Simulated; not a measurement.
# LaVO4 (I4_1/amd): the host for defect calculations

Aim: the runs on the perfect crystal LaVO4 (I4_1/amd) that a defect calculation needs first.

Method: plane-wave PAW DFT, LDA; relaxation of the host's cell and atoms; PAW set soft_1, in the first sound run; inputs show where later runs differ.

### 1. The starting structure

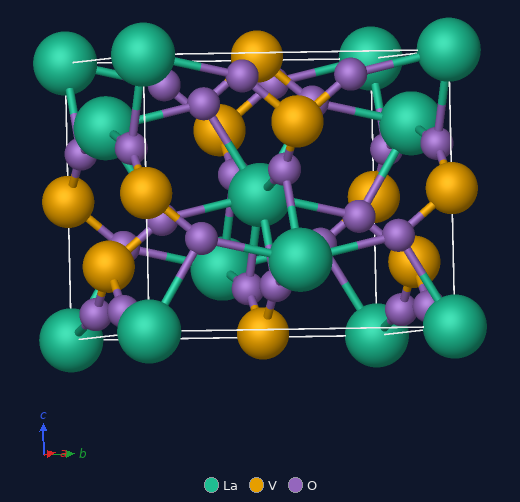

The cell as given, slightly off an axis (lanthanum teal, vanadium orange, oxygen purple). This picture shows the conventional cell, with its axes. Some periodic images of atoms are drawn too.

### 2. Host cell relaxation

Cell and atoms are relaxed together, until forces and stress fall under their thresholds.

Input file cell/input.yaml:

```yaml
crystal:
  lattice:
    - [-3.730974, 3.730974, 3.2759337]
    - [3.730974, -3.730974, 3.2759337]
    - [3.730974, 3.730974, -3.2759337]
  atoms:
    - { symbol: La, position: [0.0, 0.0, 0.0] }
    - { symbol: La, position: [0.75, 0.25, 0.5] }
    - { symbol: V, position: [0.25, 0.75, 0.5] }
    - { symbol: V, position: [0.5, 0.5, 0.0] }
    - { symbol: O, position: [0.51039817, 0.33273816, 0.17766] }
    - { symbol: O, position: [0.08273816, 0.40507816, 0.32234] }
    - { symbol: O, position: [0.08273816, 0.76039817, 0.67766] }
    - { symbol: O, position: [0.15507816, 0.33273816, 0.82234] }
    - { symbol: O, position: [0.66726184, 0.84492184, 0.17766] }
    - { symbol: O, position: [0.23960183, 0.91726184, 0.32234] }
    - { symbol: O, position: [0.59492184, 0.91726184, 0.67766] }
    - { symbol: O, position: [0.66726184, 0.48960183, 0.82234] }
basis:
  ecutwfc: 420
  xc_grid: 2
hamiltonian:
  xc: lda
  pseudopotentials: { kind: paw, paw: { folder: soft_1 }, xc_functional: pbe }
kpoints:
  mp_grid: { grid: [6, 6, 6] }
scf:
  occupations: { method: fixed }
  max_iter: 100
relax:
  f_tol: 0.005
  max_steps: 60
  cell: {}
output:
  forces: true
  stress: true
checkpoint:
  write: "../cell.run"
  compress: false
  write_wavefunctions: false
  write_every: 100000
```

Command:

```sh
$ dft run input.yaml --threads 8 --pin off --max-ram 15073MiB --backend cpu --events-out ev --progress --plain --runs-dir out
```

Numbers of over 12 decimals in the logs are rounded to 6 here.

Log:

```text
[... repeated set-up lines and file paths are left out, and long positions are rounded to six places ...]
Engine: dft, aarch64-unknown-linux-gnu
Pseudopotentials: kind: paw
Pseudopotential: La, paw, valence charge 11, recommended cutoff 420 eV (normal), soft_1/La.paw
Pseudopotential: V, paw, valence charge 13, recommended cutoff 420 eV (normal), soft_1/V.paw
Pseudopotential: O, paw, valence charge 6, recommended cutoff 420 eV (normal), soft_1/O.paw
Functional definition: SPW92
  exchange = slater_x
  correlation = pw_c
Crystal: 12 atoms, lattice volume = 182.406 Å³
Basis set: ecut = 420 eV, 3571 PW (Γ), exchange–correlation on 90×90×90 points (8 copies of the dense FFT grid, shifted against one another)
Bands: 60, of which v1, the nominal top of the filled ones, is band 48 counted from 1 (47 counted from 0)
Symmetry: 16 space group operations
Space group: I41/amd (ITA 141), of the structure as read, at distance tolerance 5.7e-5 Å
k-points: 30 of 216
Non-local potential: La, projectors of the file, l = 0: 3, l = 1: 2, l = 2: 2, l = 3: 3
Non-local potential: V, projectors of the file, l = 0: 3, l = 1: 2, l = 2: 3, l = 3: 1
Non-local potential: O, projectors of the file, l = 0: 2, l = 1: 2, l = 2: 1
PAW form: soft (Blöchl's): semilocal exchange-correlation on the pseudo side does not see the compensation charge
PAW frozen core: La, regenerated for the run's functional, and the local potential with it (the file was generated under x = pbe(κ = 0.804, μ = 0.219515), c = pbe(β = 0.066725))
PAW frozen core: V, regenerated for the run's functional, and the local potential with it (the file was generated under x = pbe(κ = 0.804, μ = 0.219515), c = pbe(β = 0.066725))
PAW frozen core: O, regenerated for the run's functional, and the local potential with it (the file was generated under x = pbe(κ = 0.804, μ = 0.219515), c = pbe(β = 0.066725))
PAW one-centre angular grid: La, 590 points (default); XC on 64 Gauss nodes
PAW one-centre angular grid: V, 590 points (default); XC on 64 Gauss nodes
PAW one-centre angular grid: O, 110 points (default); XC on 64 Gauss nodes
Initial density: superposition of atomic densities (chi_scale 0.1, normalization cell, long waves kept (reshape's long-wave potential 0.01 eV rms))
Initial wavefunctions: pseudopotential atomic-orbital guess
Functional: x = slater, c = lda
SCF iter   1: F=—  HF=-22333.989084 eV  |F-HF|=—  |Δ(HF+E_count)|=         —  Δρ=4.93e-2  dr2=6.14e0  ethr=3.10e-3  ⟨swp⟩=3.1  Hψ=5356  notcnv=0  defer=189
preconditioner: auto → Resta (q_TF=auto, 2.451 Å⁻¹)  ε∞=6.8  [insulator: Δε(μ)=2.529 eV  Ē_g=9.926 eV  n_scr=46 (ndim 8)  ℏωp=24.0 eV  f_vac=0.000  ε∞_Penn≈6.8]
SCF iter   2: F=—  HF=-22332.739201 eV  |F-HF|=—  |Δ(HF+E_count)|=    1.25e0  Δρ=2.70e-2  dr2=2.08e0  ethr=3.10e-3  ⟨swp⟩=3.1  Hψ=3193  notcnv=0  defer=249
SCF iter   3: F=—  HF=-22332.402610 eV  |F-HF|=—  |Δ(HF+E_count)|=   3.37e-1  Δρ=3.42e-2  dr2=2.20e0  ethr=2.17e-3  ⟨swp⟩=3.9  Hψ=3078  notcnv=0  defer=129
automatic band count: iteration 3 solves 56 bands in place of 60: the levels show a gap, and the empty bands left out lie too high to hold charge; the band table lists the bands solved (type scf.n_extra_bands for more)
SCF iter   4: F=—  HF=-22332.138548 eV  |F-HF|=—  |Δ(HF+E_count)|=   2.64e-1  Δρ=1.52e-2  dr2=6.24e-1  ethr=2.17e-3  ⟨swp⟩=2.9  Hψ=2802  notcnv=0  defer=142
SCF iter   5: F=—  HF=-22332.057788 eV  |F-HF|=—  |Δ(HF+E_count)|=   8.08e-2  Δρ=4.61e-3  dr2=6.42e-2  ethr=6.50e-4  ⟨swp⟩=3.0  Hψ=2514  notcnv=0  defer=150
SCF iter   6: F=—  HF=-22332.054078 eV  |F-HF|=—  |Δ(HF+E_count)|=   3.71e-3  Δρ=1.02e-3  dr2=2.46e-3  ethr=6.68e-5  ⟨swp⟩=3.2  Hψ=2432  notcnv=0  defer=179
SCF iter   7: F=—  HF=-22332.054861 eV  |F-HF|=—  |Δ(HF+E_count)|=   7.83e-4  Δρ=3.22e-4  dr2=2.91e-4  ethr=2.56e-6  ⟨swp⟩=2.7  Hψ=2668  notcnv=0  defer=180
SCF iter   8: F=—  HF=-22332.054912 eV  |F-HF|=—  |Δ(HF+E_count)|=   5.13e-5  Δρ=9.06e-5  dr2=1.78e-5  ethr=3.03e-7  ⟨swp⟩=2.0  Hψ=2393  notcnv=0  defer=179
SCF iter   9: F=—  HF=-22332.055042 eV  |F-HF|=—  |Δ(HF+E_count)|=   1.30e-4  Δρ=1.22e-5  dr2=3.55e-7  ethr=1.85e-8  ⟨swp⟩=2.0  Hψ=2164  notcnv=0  defer=138
SCF iter  10: F=—  HF=-22332.055042 eV  |F-HF|=—  |Δ(HF+E_count)|=   1.23e-7  Δρ=8.93e-6  dr2=1.96e-7  ethr=1.04e-10  ⟨swp⟩=4.0  Hψ=6116  notcnv=0
SCF iter  11: F=-22332.055042 eV  HF=-22332.055042 eV  |F-HF|=1.96e-10  |Δ(HF+E_count)|=   1.56e-8  Δρ=7.30e-7  dr2=1.42e-9  ethr=1.04e-10  ⟨swp⟩=3.0  Hψ=5828  notcnv=0
SCF 1 converged in 11 iterations: F = -22332.055042 eV  dr2 = 1.42e-9
  greatest PAW one-centre occupation: 1.000 electrons in one spin orbital (limit 2), on the V atom at site 3 (counted from 0), in its partial waves of l = 0
relax step   1: F+E_penalty+E_count = -22332.05504225 eV  Δ(F+E_penalty+E_count) = +0.000e0 eV  max|allowed force component| = 3.898e-1 eV/Å  Δτ_max = 0.0000 Å  P = -6.589 GPa  Ω = 182.406 Å³  (11 SCF iters, dr2 threshold 1.00e-7 eV, accepted)
[... the SCF cycles and remarks between the steps are left out from here to the last step ...]
relax step   2: F+E_penalty+E_count = -22331.91844942 eV  Δ(F+E_penalty+E_count) = +1.366e-1 eV  max|allowed force component| = 7.012e-1 eV/Å  Δτ_max = 0.0468 Å  P = +6.507 GPa  Ω = 165.390 Å³  energy of the carried Pulay correction = +5.437e-2 eV  (8 SCF iters, dr2 threshold 1.20e-6 eV, rejected (line search))
relax step   3: F+E_penalty+E_count = -22332.23660376 eV  Δ(F+E_penalty+E_count) = -1.816e-1 eV  max|allowed force component| = 8.011e-2 eV/Å  Δτ_max = 0.0077 Å  P = -0.919 GPa  Ω = 175.244 Å³  energy of the carried Pulay correction = +2.225e-2 eV  (12 SCF iters, accepted)
relax step   4: F+E_penalty+E_count = -22332.24284129 eV  Δ(F+E_penalty+E_count) = -6.238e-3 eV  max|allowed force component| = 1.150e-2 eV/Å  Δτ_max = 0.0011 Å  P = +0.037 GPa  Ω = 174.385 Å³  energy of the carried Pulay correction = +2.498e-2 eV  (6 SCF iters, dr2 threshold 1.20e-6 eV, accepted)
relax step   5: F+E_penalty+E_count = -22332.24262273 eV  Δ(F+E_penalty+E_count) = +2.186e-4 eV  max|allowed force component| = 8.726e-4 eV/Å  Δτ_max = 0.0005 Å  P = +0.007 GPa  Ω = 174.472 Å³  energy of the carried Pulay correction = +2.470e-2 eV  (6 SCF iters, dr2 threshold 1.28e-8 eV, accepted)
relax step   6: F+E_penalty+E_count = -22332.22278531 eV  Δ(F+E_penalty+E_count) = +1.984e-2 eV  max|allowed force component| = 4.584e-4 eV/Å  Δτ_max = 0.0000 Å  P = -0.185 GPa  Ω = 174.472 Å³  stress off target by 2.08e-1 GPa  SCF on the basis re-selected at this cell (its energy is not comparable with the rows above)  (7 SCF iters)
relax step   7: F+E_penalty+E_count = -22332.22371814 eV  Δ(F+E_penalty+E_count) = -9.328e-4 eV  max|allowed force component| = 1.069e-3 eV/Å  Δτ_max = 0.0006 Å  P = -0.004 GPa  Ω = 174.225 Å³  energy of the carried Pulay correction = +7.895e-4 eV  (6 SCF iters, dr2 threshold 1.08e-7 eV, accepted)
iter 1 solved again at ethr=1.05e-7 eV; its pass at ethr=3.10e-3 eV (dr2=1.01e-4 eV) is discarded
SCF iter   1: F=—  HF=-22332.222680 eV  |F-HF|=—  |Δ(HF+E_count)|=         —  Δρ=1.29e-5  dr2=5.08e-8  ethr=1.05e-7  ⟨swp⟩=3.4  Hψ=10517  notcnv=0  defer=300
SCF iter   2: F=—  HF=-22332.222815 eV  |F-HF|=—  |Δ(HF+E_count)|=   1.35e-4  Δρ=6.20e-6  dr2=1.97e-8  ethr=5.29e-11  ⟨swp⟩=3.0  Hψ=3347  notcnv=0  defer=292
SCF iter   3: F=—  HF=-22332.222815 eV  |F-HF|=—  |Δ(HF+E_count)|=   5.11e-9  Δρ=3.79e-6  dr2=2.28e-8  ethr=2.05e-11  ⟨swp⟩=2.0  Hψ=2283  notcnv=0  defer=292
SCF iter   4: F=—  HF=-22332.222815 eV  |F-HF|=—  |Δ(HF+E_count)|=   2.19e-9  Δρ=1.22e-6  dr2=2.76e-9  ethr=2.05e-11  ⟨swp⟩=2.0  Hψ=2063  notcnv=0  defer=292
SCF iter   5: F=—  HF=-22332.222815 eV  |F-HF|=—  |Δ(HF+E_count)|=  7.28e-12  Δρ=2.88e-7  dr2=3.10e-10  ethr=2.87e-12  ⟨swp⟩=2.0  Hψ=1907  notcnv=0  defer=292
SCF iter   6: F=-22332.222815 eV  HF=-22332.222815 eV  |F-HF|=1.46e-11  |Δ(HF+E_count)|=  6.55e-11  Δρ=9.59e-8  dr2=2.62e-11  ethr=1.00e-12  ⟨swp⟩=4.0  Hψ=5995  notcnv=0
SCF 8 converged in 6 iterations: F = -22332.222815 eV  dr2 = 2.62e-11
relax step   8: F+E_penalty+E_count = -22332.22281498 eV  Δ(F+E_penalty+E_count) = +9.032e-4 eV  max|allowed force component| = 1.053e-3 eV/Å  Δτ_max = 0.0000 Å  P = -0.009 GPa  Ω = 174.225 Å³  stress off target by 1.03e-2 GPa  SCF on the basis re-selected at this cell (its energy is not comparable with the rows above)  (6 SCF iters)
basis re-selected at this cell: Δ(F+E_penalty+E_count) = +9.032e-4 eV, ΔP = -0.004 GPa vs the last step (what re-selecting the basis moved, of the pressure what is left beyond the Pulay correction that the steps carried, after the strain that the cell walked [...]
SCF converged after 6 iterations
Free energy (F): -22332.222815 eV
Harris-Foulkes:  -22332.222815 eV  (|F-HF|=1.46e-11)
Internal energy: -22332.222815 eV  (E = F + TS)
E sigma→0 (E₀):  -22332.222815 eV
Fermi energy:    5.980841 eV
--- Per-component energies (eV) ---
  E_band       = -735.084922
  E_kinetic    = 2302.573799
  E_local      = -7356.295892  (includes V_loc(G=0)·N_el)
  E_nonlocal   = 783.644947
  E_hartree    = 2884.057146
  E_xc         = -1075.040880
  E_vxc        = -1303.715574  (∫ρ·V_xc dr)
  E_paw        = -13846.541863  (= ΣΔE_a)
  E_vpaw       = -929.415195  (= ΣTr[D̂ρ^β])
  E_aug_tail   = 0.008604  (compensation charges beyond the density's cutoff)
  E_ewald      = -6026.740000
  E_core_change = 2.111324  (= ΣΔE_core)
  E_smearing   = -0.000000  (= −TS)
  E_closure    = 0.000000  (closes the sum)
  Σ components = -22332.222815   (vs F -22332.222815, Δ=0.00e0)
--- Forces (eV/Å), atoms counted from 1 ---
  atom   1  La     0.00000000     0.00000000     0.00000000
  atom   2  La     0.00000000     0.00000000     0.00000000
  atom   3  V      0.00000000    -0.00000000     0.00000000
  atom   4  V      0.00000000    -0.00000000     0.00000000
  atom   5  O     -0.00000000    -0.00105344     0.00038263
  atom   6  O      0.00105344    -0.00000000     0.00038263
  atom   7  O     -0.00105344    -0.00000000     0.00038263
  atom   8  O      0.00000000     0.00105344     0.00038263
  atom   9  O     -0.00105344    -0.00000000    -0.00038263
  atom  10  O      0.00000000     0.00105344    -0.00038263
  atom  11  O     -0.00000000    -0.00105344    -0.00038263
  atom  12  O      0.00105344    -0.00000000    -0.00038263
  max |Σ_I F_I| component: 2.34e-17 eV/Å
--- Stress (GPa, compression-positive) ---
       -0.010279       0.000000       0.000000
        0.000000      -0.010279       0.000000
       -0.000000      -0.000000      -0.005791
  P = ⅓ Tr σ = -0.0088 GPa (-0.088 kbar)
--- Relaxed structure (6 steps of the walk, 5 accepted, 2 SCFs on fresh bases) ---
  F+E_penalty+E_count = -22332.22281498 eV   max|allowed force component| = 1.053e-3 eV/Å   (the final SCF, on the basis selected at the relaxed cell)
  cell:  # Å, volume = 174.2246 Å³
    - [-3.676921, 3.676921, 3.221669]
    - [3.676921, -3.676921, 3.221669]
    - [3.676921, 3.676921, -3.221669]
  atoms:
    - { symbol: La, position: [0, 0, 0] }
    - { symbol: La, position: [0.75, 0.25, 0.5] }
    - { symbol: V, position: [0.25, 0.75, 0.5] }
    - { symbol: V, position: [0.5, 0.5, 0] }
    - { symbol: O, position: [0.509852, 0.331845, 0.178007] }
    - { symbol: O, position: [0.081845, 0.403839, 0.321993] }
    - { symbol: O, position: [0.081845, 0.759852, 0.678007] }
    - { symbol: O, position: [0.153839, 0.331845, 0.821993] }
    - { symbol: O, position: [0.668155, 0.846161, 0.178007] }
    - { symbol: O, position: [0.240148, 0.918155, 0.321993] }
    - { symbol: O, position: [0.596161, 0.918155, 0.678007] }
    - { symbol: O, position: [0.668155, 0.490148, 0.821993] }
```

It took 18 s on 8 threads of Arm Neoverse V2, shared host; peak memory 0.98 GiB; 2.2 min of CPU time.

Step by step:

```tsv
step	energy less that of the first step (eV)	largest force component (eV/Å)	pressure (GPa)	volume (Å³)
1	0.0000	0.3898	-6.59	182.41
2	0.1366	0.7012	6.51	165.39
3	-0.1816	0.0801	-0.92	175.24
4	-0.1878	0.0115	0.04	174.38
5	-0.1876	0.0009	0.01	174.47
6	-0.1677	0.0005	-0.19	174.47
7	-0.1687	0.0011	0.00	174.22
8*	-0.1678	0.0011	-0.01	174.22
```

Relaxation steps marked * repeat the geometry before them on a plane-wave basis chosen anew for their cell, so energy and pressure can jump there. The log counts 2 steps on a newly chosen plane-wave basis, not all of them marked here; energy and pressure can jump at such steps. Relaxation step 2 was tried and not accepted.

Forces are held to the 16 operations that the run works with; a distortion that breaks them can't arise in this run.

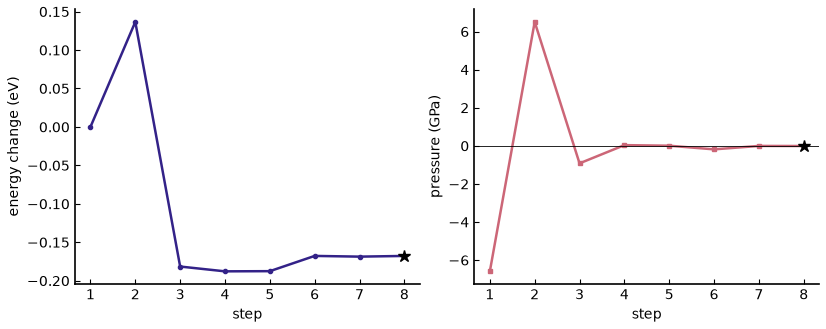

Energy and pressure along the relaxation. Stars mark steps on a basis chosen anew.

```tsv
conventional cell, symmetrised	before	after	change
a (Å)	7.462	7.354	-1.4 %
b (Å)	7.462	7.354	-1.4 %
c (Å)	6.552	6.443	-1.7 %
volume (Å³/atom)	15.20	14.52	-4.5 %
```

Numbers from this step:

```yaml
pressure: -0.008783 GPa
```

The relaxation ends with a largest force component of 0.0011 eV/Å and a pressure of -0.01 GPa.

### 3. Primitive cell on a dense mesh

A dense mesh gives the host's converged energy, against which the supercell's sampling is tested.

This step: plane-wave PAW DFT, LDA; single point of the host's primitive cell on a dense mesh; PAW set soft_1.

Input file dense/input.yaml:

```yaml
crystal:
  lattice:
    - [-3.6769212509, 3.6769212509, 3.2216687912]
    - [3.6769212509, -3.6769212509, 3.2216687912]
    - [3.6769212509, 3.6769212509, -3.2216687912]
  atoms:
    - { symbol: La, position: [0.0, 0.0, 0.0] }
    - { symbol: La, position: [0.75, 0.25, 0.5] }
    - { symbol: V, position: [0.25, 0.75, 0.5] }
    - { symbol: V, position: [0.5, 0.5, 0.0] }
    - { symbol: O, position: [0.5098516522, 0.3318451041, 0.178006548] }
    - { symbol: O, position: [0.0818451041, 0.4038385561, 0.321993452] }
    - { symbol: O, position: [0.0818451041, 0.7598516522, 0.678006548] }
    - { symbol: O, position: [0.1538385561, 0.3318451041, 0.821993452] }
    - { symbol: O, position: [0.6681548959, 0.8461614439, 0.178006548] }
    - { symbol: O, position: [0.2401483478, 0.9181548959, 0.321993452] }
    - { symbol: O, position: [0.5961614439, 0.9181548959, 0.678006548] }
    - { symbol: O, position: [0.6681548959, 0.4901483478, 0.821993452] }
basis:
  ecutwfc: 420
  xc_grid: 2
hamiltonian:
  xc: lda
  pseudopotentials: { kind: paw, paw: { folder: soft_1 }, xc_functional: pbe }
kpoints:
  mp_grid: { grid: [6, 6, 6] }
scf:
  occupations: { method: fermi_dirac, width: 0.01 }
  max_iter: 80
```

Log:

```text
[...]
Crystal: 12 atoms, lattice volume = 174.225 Å³
Basis set: ecut = 420 eV, 3451 PW (Γ), exchange–correlation on 90×90×90 points (8 copies of the dense FFT grid, shifted against one another)
Bands: 60, of which v1, the nominal top of the filled ones, is band 48 counted from 1 (47 counted from 0)
Symmetry: 16 space group operations
[...]
k-points: 30 of 216
[...]
SCF iter   1: F=—  HF=-22334.347874 eV  |F-HF|=—  |Δ(HF+E_count)|=         —  Δρ=5.03e-2  dr2=6.40e0  ethr=3.10e-3  ⟨swp⟩=6.1  Hψ=6020  notcnv=0
[...]
SCF iter   9: F=-22332.222815 eV  HF=-22332.222815 eV  |F-HF|=8.62e-10  |Δ(HF+E_count)|=   7.35e-8  Δρ=5.67e-6  dr2=5.40e-8  ethr=1.81e-10  ⟨swp⟩=16.9  Hψ=7327  notcnv=0
SCF 1 converged in 9 iterations: F = -22332.222815 eV  dr2 = 5.40e-8
[...]
SCF converged after 9 iterations
Free energy (F): -22332.222815 eV
[...]
Internal energy: -22332.222815 eV  (E = F + TS)
E sigma→0 (E₀):  -22332.222815 eV
Fermi energy:    7.500597 eV
[...]
```

It took 2.5 s on 8 threads; peak memory 0.92 GiB.

### 4. Self-consistent run

This step: plane-wave PAW DFT, LDA; single point of the defect-free supercell, a test of its k-points; PAW set soft_1.

System of this step: LaVO4 (I4_1/amd). Symmetry: I4_1/amd, No. 141, tetragonal system. The conventional cell has a = 7.354 Å, b = 7.354 Å, c = 6.443 Å, α = 90.00°, β = 90.00°, γ = 90.00°. La has 8 O at 2.43 to 2.51 Å nearest. V has 4 O at 1.70 Å nearest. Nearest to O lie 1 V at 1.70 Å and 2 La at 2.43 to 2.51 Å. Farther neighbours and most contacts between anions are not listed.

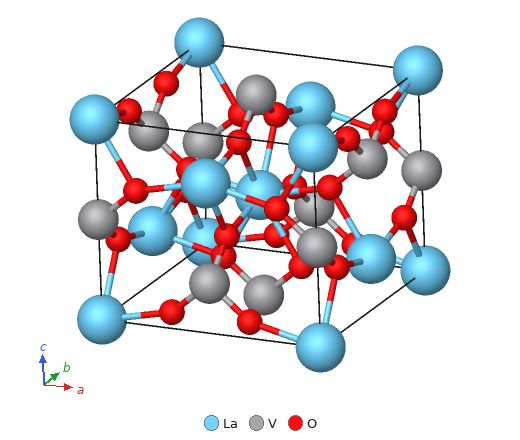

The cell of this step (lanthanum blue, vanadium grey, oxygen red). Some periodic images of atoms are drawn too.

Input file pristine.sampling/input.yaml:

```yaml
crystal:
  lattice:
    - [7.3538425017, 0.0, 0.0]
    - [0.0, 7.3538425017, 0.0]
    - [0.0, 0.0, 6.4433375823]
  atoms:
    - { symbol: La, position: [0.0, 0.0, 0.0] }
    - { symbol: La, position: [0.5, 0.5, 0.5] }
    - { symbol: La, position: [0.0, 0.5, 0.25] }
    - { symbol: La, position: [0.5, 0.0, 0.75] }
    - { symbol: V, position: [0.0, 0.5, 0.75] }
    - { symbol: V, position: [0.5, 0.0, 0.25] }
    - { symbol: V, position: [0.0, 0.0, 0.5] }
    - { symbol: V, position: [0.5, 0.5, 0.0] }
    - { symbol: O, position: [0.0, 0.178006548, 0.3318451041] }
    - { symbol: O, position: [0.5, 0.678006548, 0.8318451041] }
    - { symbol: O, position: [0.321993452, 0.0, 0.0818451041] }
    - { symbol: O, position: [0.821993452, 0.5, 0.5818451041] }
    - { symbol: O, position: [0.178006548, 0.5, 0.5818451041] }
    - { symbol: O, position: [0.678006548, 0.0, 0.0818451041] }
    - { symbol: O, position: [0.0, 0.821993452, 0.3318451041] }
    - { symbol: O, position: [0.5, 0.321993452, 0.8318451041] }
    - { symbol: O, position: [0.178006548, 0.0, 0.6681548959] }
    - { symbol: O, position: [0.678006548, 0.5, 0.1681548959] }
    - { symbol: O, position: [0.0, 0.321993452, 0.9181548959] }
    - { symbol: O, position: [0.5, 0.821993452, 0.4181548959] }
    - { symbol: O, position: [0.0, 0.678006548, 0.9181548959] }
    - { symbol: O, position: [0.5, 0.178006548, 0.4181548959] }
    - { symbol: O, position: [0.321993452, 0.5, 0.1681548959] }
    - { symbol: O, position: [0.821993452, 0.0, 0.6681548959] }
basis:
  ecutwfc: 420
  xc_grid: 2
hamiltonian:
  xc: lda
  pseudopotentials: { kind: paw, paw: { folder: soft_1 }, xc_functional: pbe }
kpoints:
  mp_grid: { grid: [1, 1, 1], shift: [0.25, 0.25, 0.25] }
scf:
  occupations: { method: fermi_dirac, width: 0.01 }
  max_iter: 80
```

Log:

```text
[...]
Crystal: 24 atoms, lattice volume = 348.449 Å³
Basis set: ecut = 420 eV, 6893 PW (Γ), exchange–correlation on 100×100×90 points (8 copies of the dense FFT grid, shifted against one another)
Bands: 120, of which v1, the nominal top of the filled ones, is band 96 counted from 1 (95 counted from 0)
Symmetry: 8 space group operations
k-points: 1
[...]
SCF iter   1: F=—  HF=-44668.706418 eV  |F-HF|=—  |Δ(HF+E_count)|=         —  Δρ=5.03e-2  dr2=1.28e1  ethr=3.10e-3  ⟨swp⟩=6.0  Hψ=397  notcnv=0
[...]
SCF iter   9: F=-44664.455372 eV  HF=-44664.455372 eV  |F-HF|=1.09e-7  |Δ(HF+E_count)|=   2.40e-7  Δρ=9.13e-6  dr2=3.04e-7  ethr=1.81e-10  ⟨swp⟩=2.0  Hψ=272  notcnv=0
SCF 1 converged in 9 iterations: F = -44664.455372 eV  dr2 = 3.04e-7
[...]
SCF converged after 9 iterations
Free energy (F): -44664.455372 eV
[...]
Internal energy: -44664.455372 eV  (E = F + TS)
E sigma→0 (E₀):  -44664.455372 eV
Fermi energy:    7.608680 eV
[...]
```

The job ended after 0.82 s (8 threads; peak memory 0.57 GiB; 4.4 s of CPU time).

This step gave:

- energy over dense mesh: -4.06e-4 eV/atom

(Part 1 of 2 ends here.)

[Logs are printed without paths, hosts, clocks, repeated set-up lines and the standing remarks that a program may print on its own settings, such as how far it seeks lower states.]

[Hosts, paths, dates, database ids (printed as entryN), source tags and the programs' standing remarks are cut or masked in the printed files.]

[Runs of the host that timed out are not shown.]

[For some hosts the program warned that the k-mesh of the response run may be too coarse for force constants and the static dielectric constant; such warnings are not always shown.]
